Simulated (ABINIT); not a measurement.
# CaS (Oldhamite): G0W0 in ABINIT against the k mesh, part 2 of 2

How does the gap of CaS (Oldhamite) converge in the k mesh?

ABINIT 10.8.3; LDA and many-body steps on it, plane waves. Known limits of the many-body steps: not at the basis limit; coarse k mesh.

So far. Step 4 (Empty states on the mesh, 6×6×6 mesh, 38 bands): On this mesh the gap is 2.141 eV. Step 5 (Screening, 2×2×2 mesh, 34 bands, screening to 106.1 eV): Local fields lower ε∞ by 15 %. On a Γ-centred mesh this coarse the value itself is usually too large, while a short band sum pulls it down.

The database entry behind the starting cell differs from later determinations by our own check (0.1 to 0.3 % short, probably kX units), so it need not match the best structure at ambient conditions.

## Step 8: 4×4×4

The self-energy is evaluated for the states that the input lists, and the levels follow from it, in one-shot runs by the linearised quasiparticle equation.

This step: G0W0 on LDA, plane waves, norm-conserving pseudopotentials.

File run.abi:

```
acell 3*1.0 Angstrom
rprim 
  -0.000000000000 2.843000000000 2.843000000000
  2.843000000000 -0.000000000000 2.843000000000
  2.843000000000 2.843000000000 -0.000000000000
ntypat 2
znucl 20 16
natom 2
typat 1 2
xred 
  0.000000000000 0.000000000000 0.000000000000
  0.500000000000 0.500000000000 0.500000000000
pp_dirpath "pseudos"
pseudos "Ca.upf, S.upf"
ecut 30
ngkpt 4 4 4
nshiftk 1
shiftk 0 0 0
kptopt 1
chksymbreak 0
istwfk *1
occopt 1
irdwfk 1
optdriver 4
nband 34
gwcalctyp 0
ecutsigx 30
symsigma 1
nkptgw 2
kptgw 
  0.0000000000 0.0000000000 0.0000000000
  0.5000000000 0.5000000000 0.0000000000
bdgw 
  6 12
  7 10
ecuteps 3.9
irdscr 1
ppmodel 1
indata_prefix "in"
outdata_prefix "out"
tmpdata_prefix "tmp"
```

Launch:

```console
OMP_NUM_THREADS=1 mpirun -n 4 abinit run.abi > log
```

Numbers of over 12 decimals in the logs are rounded to 6 here.

The log of the run:

```text
.Version 10.8.3 of ABINIT. v10.8.2 released Aug 2026.

 Symmetries : space group Fm -3 m (#225); Bravais cF (face-center cubic)
[... echo of the input left out ...]
== DATASET  1 ==================================================================
-   mpi_nproc: 4, omp_nthreads: 1 (-1 if OMP is not activated)

--- !DatasetInfo
iteration_state: {dtset: 1, }
dimensions: {natom: 2, nkpt: 8, mband: 34, nsppol: 1, nspinor: 1, nspden: 1, mpw: 2468, }
cutoff_energies: {ecut:  30.0, pawecutdg:  -1.0, }
electrons: {nelect:   1.60000000E+01, charge:   0.00000000E+00, occopt:   1.00000000E+00, tsmear:   1.00000000E-02, }

 SIGMA: Calculation of the GW corrections

 Based on a program developped by R.W. Godby, V. Olevano, G. Onida, and L. Reining.
 Incorporated in ABINIT by V. Olevano, G.-M. Rignanese, and M. Torrent.
.Using double precision arithmetic ; gwpc =  8

[... cell and pseudopotentials left out ...]
--------------------------------------------------------------------------------

 ==== K-mesh for the wavefunctions ====
 Number of points in the irreducible wedge :     8
[... list of points left out ...]
 Together with 48 symmetry operations and time-reversal symmetry
 yields    64 points in the full Brillouin Zone.

 ==== Q-mesh for screening function ====
 Number of points in the irreducible wedge :     8
[... list of points left out ...]
 Together with 48 symmetry operations and time-reversal symmetry
 yields    64 points in the full Brillouin Zone.

 vcoul_init : cutoff-mode = AUXILIARY_FUNCTION
 q-points for optical limit:   1
     1)      0.000010    0.000020    0.000030
 setmesh: FFT mesh size selected  =    40x   40x   40
          total number of points  =        64000

 Number of electrons calculated from density =   16.0000; Expected =   16.0000
[...]
number of omega for Sigma on real axis              0
 max omega for Sigma on real axis  [eV]           0.00
 zcut for avoiding poles [eV]                     0.10

 EPSILON^-1 parameters (SCR file):
 dimension of the eps^-1 matrix on file            113
 dimension of the eps^-1 matrix used               113
 number of plane-waves for wavefunctions          2421
 number of bands                                    34
 number of q-points in IBZ                           8
 number of frequencies                               2
 number of real frequencies                          1
 number of imag frequencies                          1

 matrix elements of self-energy operator (all in [eV])

 Perturbative Calculation

--- !SelfEnergy_ee
iteration_state: {dtset: 1, }
kpoint     : [   0.000,    0.000,    0.000, ]
spin       : 1
KS_gap     :    3.902
QP_gap     :    5.438
Delta_QP_KS:    1.535
data: !SigmaeeData |
     Band     E0 <VxcDFT>   SigX SigC(E0)      Z dSigC/dE  Sig(E)    E-E0       E
        6   4.004 -13.024 -16.098   2.395   0.787  -0.271 -13.558  -0.534   3.469
        7   4.004 -13.024 -16.098   2.395   0.787  -0.271 -13.558  -0.534   3.469
        8   4.004 -13.024 -16.098   2.395   0.787  -0.271 -13.558  -0.534   3.469
[...]
--- !SelfEnergy_ee
iteration_state: {dtset: 1, }
kpoint     : [   0.500,    0.500,    0.000, ]
spin       : 1
KS_gap     :    2.965
QP_gap     :    5.053
Delta_QP_KS:    2.088
data: !SigmaeeData |
     Band     E0 <VxcDFT>   SigX SigC(E0)      Z dSigC/dE  Sig(E)    E-E0       E
[...]
9   6.144 -10.499  -5.428  -3.297   0.820  -0.219  -9.044   1.455   7.599
       10   9.468 -15.088  -8.111  -3.810   0.806  -0.240 -12.534   2.554  12.022

== END DATASET(S) ==============================================================
================================================================================

 -outvars: echo values of variables after computation  --------
           etotal      0.0000000000E+00
            nband          34
             nkpt           8
          spgroup         225
 [... the other variables as echoed above ...]

 Calculation completed.
```

The job ended after 5.6 s (4 MPI ranks of Arm Neoverse N1, shared host; peak memory 0.29 GiB).

This step gave:

```
G0W0 gap on the points computed              : 4.130 eV
starting gap on the mesh                     : 2.141 eV
k of the valence top                         : 0, 0, 0
k of the conduction bottom                   : 0.5, 0.5, 0
Z at the valence top                         : 0.787
Z at the conduction bottom                   : 0.82
least direct G0W0 gap on the computed points : 5.053 eV
```

The gap on the mesh goes from 2.14 eV to 4.13 eV, a correction of +1.99 eV.

## Step 9: Screening, 6×6×6 mesh, 34 bands, screening to 106.1 eV

This step: RPA screening on LDA, plane waves, norm-conserving pseudopotentials.

Edit run.abi of step 8 so:

```diff
@@ -15,3 +15,3 @@
 ecut 30
-ngkpt 4 4 4
+ngkpt 6 6 6
 nshiftk 1
@@ -23,17 +23,8 @@
 irdwfk 1
-optdriver 4
+optdriver 3
 nband 34
-gwcalctyp 0
-ecutsigx 30
-symsigma 1
-nkptgw 2
-kptgw 
-  0.0000000000 0.0000000000 0.0000000000
-  0.5000000000 0.5000000000 0.0000000000
-bdgw 
-  6 12
-  7 10
 ecuteps 3.9
-irdscr 1
-ppmodel 1
+inclvkb 2
+awtr 1
+symchi 1
 indata_prefix "in"
```

The log of the run:

```text
.Version 10.8.3 of ABINIT. v10.8.2 released Aug 2026.

 Symmetries : space group Fm -3 m (#225); Bravais cF (face-center cubic)
[... echo of the input left out ...]
== DATASET  1 ==================================================================
-   mpi_nproc: 4, omp_nthreads: 1 (-1 if OMP is not activated)

--- !DatasetInfo
iteration_state: {dtset: 1, }
dimensions: {natom: 2, nkpt: 16, mband: 34, nsppol: 1, nspinor: 1, nspden: 1, mpw: 2457, }
cutoff_energies: {ecut:  30.0, pawecutdg:  -1.0, }
[...]
--------------------------------------------------------------------------------
[... chi0 elements left out ...]
 For q-point:  0.000010 0.000020 0.000030
  dielectric constant =   5.0027
  dielectric constant without local fields =   5.8713

  Average fulfillment of the sum rule on Im[epsilon] for q-point    1 :     46.54  [%]
[... wings left out ...]
  q-point number  2        q = ( 0.166667, 0.000000, 0.000000) [r.l.u.]
--------------------------------------------------------------------------------
[... chi0 elements left out ...]
  Average fulfillment of the sum rule on Im[epsilon] for q-point    2 :     71.91  [%]

 [... 14 further q-points ...]
```

Elapsed: 60 s, on 4 MPI ranks; peak memory 0.6 GiB; 3.8 min of CPU time.

Numbers from this step:

* ε∞ with local fields, on this mesh, along the program's q direction: 5.003
* the same without local fields: 5.871
* plasma frequency: 21.91 eV
* plane waves in the screening matrix: 113

## Step 10: 6×6×6

This step: G0W0 on LDA, plane waves, norm-conserving pseudopotentials.

Edit run.abi of step 9 so:

```diff
@@ -23,8 +23,17 @@
 irdwfk 1
-optdriver 3
+optdriver 4
 nband 34
+gwcalctyp 0
+ecutsigx 30
+symsigma 1
+nkptgw 2
+kptgw 
+  0.0000000000 0.0000000000 0.0000000000
+  0.5000000000 0.5000000000 0.0000000000
+bdgw 
+  6 12
+  7 10
 ecuteps 3.9
-inclvkb 2
-awtr 1
-symchi 1
+irdscr 1
+ppmodel 1
 indata_prefix "in"
```

The log of the run:

```text
.Version 10.8.3 of ABINIT. v10.8.2 released Aug 2026.

 Symmetries : space group Fm -3 m (#225); Bravais cF (face-center cubic)
[... echo of the input left out ...]
== DATASET  1 ==================================================================
-   mpi_nproc: 4, omp_nthreads: 1 (-1 if OMP is not activated)

--- !DatasetInfo
iteration_state: {dtset: 1, }
dimensions: {natom: 2, nkpt: 16, mband: 34, nsppol: 1, nspinor: 1, nspden: 1, mpw: 2457, }
cutoff_energies: {ecut:  30.0, pawecutdg:  -1.0, }
[...]
Band     E0 <VxcDFT>   SigX SigC(E0)      Z dSigC/dE  Sig(E)    E-E0       E
[...]
9   6.144 -10.503  -5.514  -3.242   0.821  -0.218  -9.068   1.435   7.580
       10   9.468 -15.088  -8.129  -3.809   0.806  -0.241 -12.550   2.538  12.006

== END DATASET(S) ==============================================================
================================================================================

 -outvars: echo values of variables after computation  --------
           etotal      0.0000000000E+00
            nband          34
             nkpt          16
          spgroup         225
 [... the other variables as echoed above ...]

 Calculation completed.
```

Elapsed: 8.1 s, on 4 MPI ranks; peak memory 0.57 GiB.

This step gave:

- G0W0 gap on the points computed: 4.147 eV
- starting gap on the mesh: 2.141 eV
- k of the valence top: 0, 0, 0
- k of the conduction bottom: 0.5, 0.5, 0
- least direct G0W0 gap on the computed points: 5.071 eV

Against the run before, the gap moves by +0.017 eV.

## Step 11: The runs together

Times are wall times on 4 MPI ranks of Arm Neoverse N1, shared host. The host was busy with other work, so they are no guide to cost. A run's time includes the screening step that it read.

| run | mesh | bands | screening cutoff (eV) | DFT gap (eV) | gap on the mesh (eV) | direct (eV) | ε∞ used | time |
| --- | --- | --- | --- | --- | --- | --- | --- | --- |
| 2×2×2 | 2×2×2 | 34 | 106.1 | 2.141 | 3.922 | 4.822 | 9.76 | 7.9 s |
| 4×4×4 | 4×4×4 | 34 | 106.1 | 2.141 | 4.130 | 5.053 | 5.43 | 17 s |
| 6×6×6 | 6×6×6 | 34 | 106.1 | 2.141 | 4.147 | 5.071 | 5.00 | 68 s |

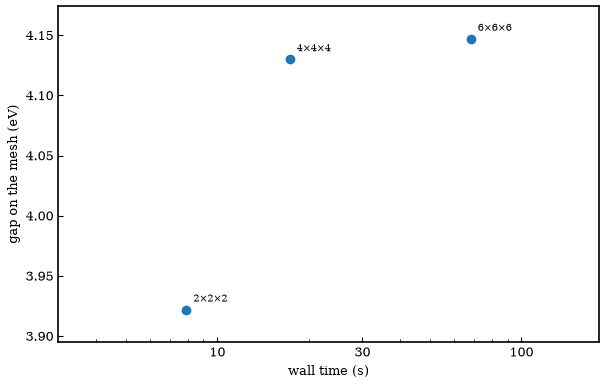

Result against wall time.

## Step 12: Outcome

```
2×2×2        : 3.922 eV
4×4×4        : 4.130 eV
6×6×6        : 4.147 eV
known limits : not at the basis limit; coarse k mesh
```

In words: The setting moved: k mesh. From 2×2×2 to 6×6×6 the gap moves by +0.23 eV, for 8.6 times the time. The last step still moves it by +0.017 eV. Bands and screening cutoff are coupled, so a series along one setting does not show full convergence. Bands and cutoff are finite, so the gap is not at the basis limit. The miss can reach some tenths of an eV and take either sign; the mesh is an error of its own. In the G0W0 runs levels were corrected at 2 k points alone, so a gap called «on the mesh» is the least over those, and an edge elsewhere would be missed. The 2×2×2 mesh is coarse for this cell, which bears on the long-range parts of exchange and screening.

[Paths, hosts, dates, memory and timing lines, banners, echoed tables and standing remarks are left out of the program output.]

[Logs are printed without paths, hosts, clocks, repeated set-up lines and the standing remarks that a program may print on its own settings, such as how far it seeks lower states.]

[Runs of the session that timed out or met a known fault of the program may be left out.]

[Hosts, paths, dates, database ids (printed as entryN), source tags and the programs' standing remarks are cut or masked in the printed files.]

[G0W0 gaps are taken among the corrected bands and points alone; a level outside them can change the order at an edge.]

[Where the unnamed code stands beside ABINIT at settings called matched, ABINIT's density can come from a denser mesh and the files from another edition; pairs whose starting gaps differed by over 0.03 eV were left out, so agreement reads better than it is.]
